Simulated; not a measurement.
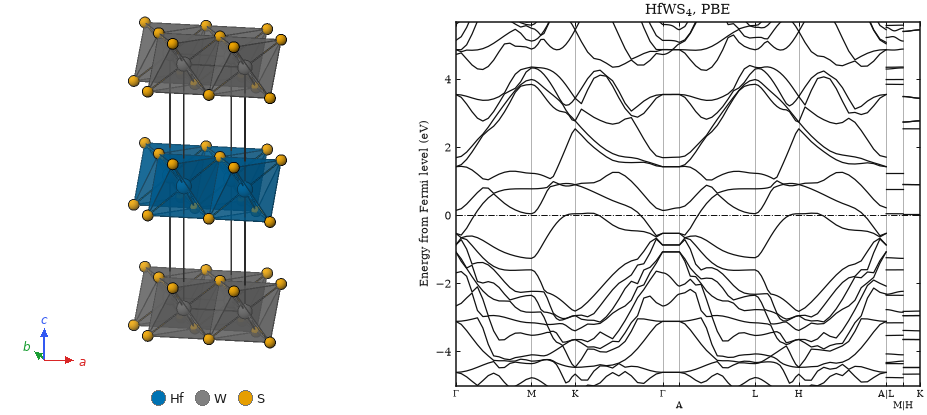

Band structure, beside the structure. Energies are counted from the Fermi level.

Input of the run:

```
crystal:
  lattice:
    - [3.4645908096, 0.0, 0.0]
    - [-1.7322954048, 3.0004236548, 0.0]
    - [0.0, 0.0, 13.4013774128]
  atoms:
    - { symbol: Hf, position: [0.0, 0.0, 0.5] }
    - { symbol: W, position: [0.0, 0.0, 0.0] }
    - { symbol: S, position: [0.3333333333, 0.6666666667, 0.8925808514] }
    - { symbol: S, position: [0.3333333333, 0.6666666667, 0.3858627212] }
    - { symbol: S, position: [0.6666666667, 0.3333333333, 0.6141372788] }
    - { symbol: S, position: [0.6666666667, 0.3333333333, 0.1074191486] }
basis:
  ecutwfc: 420
kpoints:
  mp_grid: { grid: [12, 12, 4] }
  band_path:
    path:
      - [[0.0, 0.0, 0.0], [0.5, 0.0, 0.0], [0.33333333, 0.33333333, 0.0], [0.0, 0.0, 0.0], [0.0, 0.0, 0.5], [0.5, 0.0, 0.5], [0.33333333, 0.33333333, 0.5], [0.0, 0.0, 0.5]]
      - [[0.5, 0.0, 0.5], [0.5, 0.0, 0.0]]
      - [[0.33333333, 0.33333333, 0.5], [0.33333333, 0.33333333, 0.0]]
    npoints: 14
hamiltonian:
  xc: pbe
scf:
  occupations: { method: gaussian, width: 0.1 }
  n_extra_bands: 15
output:
  forces: true
  stress: true
  eigenvalues: true
  populations: true
  dos: { projected: true, de: 0.02, nscf_kmesh: { grid: [15, 15, 5] } }
  bader: true
  write_density: true
  write_potential: true
  elf: true
  volumetric_format: npy
```

Run as:
```bash
dft run input.yaml --threads 1 --pin off --max-ram 2560MiB --backend cpu --events-out ev --progress --plain --runs-dir out
```

Q: Is there a gap at the Fermi level?

A: A metal: bands cross the Fermi level along this path.

Q: Which levels at Γ lie nearest to the Fermi level?

A: At Γ the nearest levels lie 0.53 eV below and 0.14 eV above the Fermi level.

The structure is an invented one, so it need not be a known or stable phase. Spin-orbit coupling is left out, which matters for W and Hf.

The PBE single point behind this (6 atoms in its input) took 5.2 min of wall time on one thread of Intel Xeon at 2.5 GHz (Skylake/Cascade Lake), with a peak memory of 0.8 GiB. The host was shared, so the time is rough. The program was a development build.
